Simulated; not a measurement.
# Si2NH7: single-point calculation

Si2NH7, computed with RKS r2SCAN-D4/def2-TZVPP.

The geometry comes from this level: PBE0-D4/def2-TZVP.

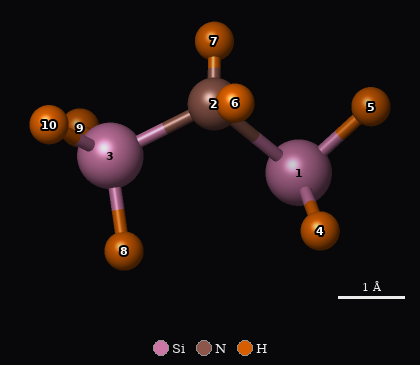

**Figure 1.** The structure as given in the input (ball-and-stick view, seen on its broad side; atoms are numbered from 1 in the order of the input). Bond lengths as drawn: H–N 1.01 to 1.02 Å, H–Si 1.48 to 1.52 Å and N–Si 1.79 to 2.04 Å.

Summary:

- outcome: converged
- total energy: −17357.2418 eV
- mean-field energy: −17357.1914 eV
- dispersion energy: −0.0504 eV
- SCF solution under orbital rotations: stable
- hardware: 2 threads of Arm Neoverse V1, 23 GiB of memory available, shared host
- wall time: 5.5 s (CPU time 10 s)
- peak memory: 0.26 GiB

Input file:
```yaml
crystal:
  periodic: [false, false, false]
  atoms:
    - {symbol: Si, position_ang: [-1.436368, 0.208719, -0.512624]}
    - {symbol: N, position_ang: [0.549377, 0.407072, -0.087152]}
    - {symbol: Si, position_ang: [0.950537, -1.060176, 0.861203]}
    - {symbol: H, position_ang: [-1.064265, -0.455765, -1.833043]}
    - {symbol: H, position_ang: [-1.463385, 1.618809, -1.090834]}
    - {symbol: H, position_ang: [1.089099, 0.530515, -0.937060]}
    - {symbol: H, position_ang: [0.652030, 1.254406, 0.462712]}
    - {symbol: H, position_ang: [0.384548, -2.217960, 0.142358]}
    - {symbol: H, position_ang: [0.378115, -0.859338, 2.206437]}
    - {symbol: H, position_ang: [2.432857, -1.171323, 0.937124]}
basis:
  gaussian: {orbitals: def2-TZVPP}
hamiltonian: {xc: r2scan, dispersion: d4}
```

Launch command:
```bash
dft run in.yaml --threads 2 --pin off --events-out ev --progress --plain --max-ram 4352MiB
```

What the program printed:
```
Functional definition: r2SCAN
  name "r2SCAN"
  cite "Furness, Kaplan, Ning, Perdew & Sun, J. Phys. Chem. Lett. 11, 8208 (2020) doi:10.1021/acs.jpclett.0c02405"
  cite "Furness, Kaplan, Ning, Perdew & Sun, J. Phys. Chem. Lett. 11, 9248 (2020) doi:10.1021/acs.jpclett.0c03077"
  parent r2scan
  parameter k0 = 0.174
  parameter k1 = 0.065
  parameter a1 = 4.9479
  exchange = r2scan_x(k0 = k0, k1 = k1, a1 = a1)
  correlation = r2scan_c
1144 factors; their error is unknown
mean field evaluation 1: about -17351.0476 eV, gradient 5.7e1 eV
mean field evaluation 2: about -17338.5713 eV, gradient 9.0e1 eV
mean field evaluation 4: about -17357.1741 eV, gradient 4.0e0 eV
mean field evaluation 8: about -17357.2275 eV, gradient 5.5e-2 eV
mean field evaluation 16: about -17357.1913 eV, gradient 5.2e-5 eV
mean field -17357.19134448 eV, -637.8650167830 hartree, gradient 5.2e-5 eV, S^2 0.000000; 0 other end points of the search recorded, 0 dependent functions left out
reference -17357.19135793 eV, -637.8650172771 hartree; 21, 21 occupied and 192, 192 virtual orbitals, 1144 factors
Total energy: -17357.24180726 eV, -637.8668712556 hartree
```
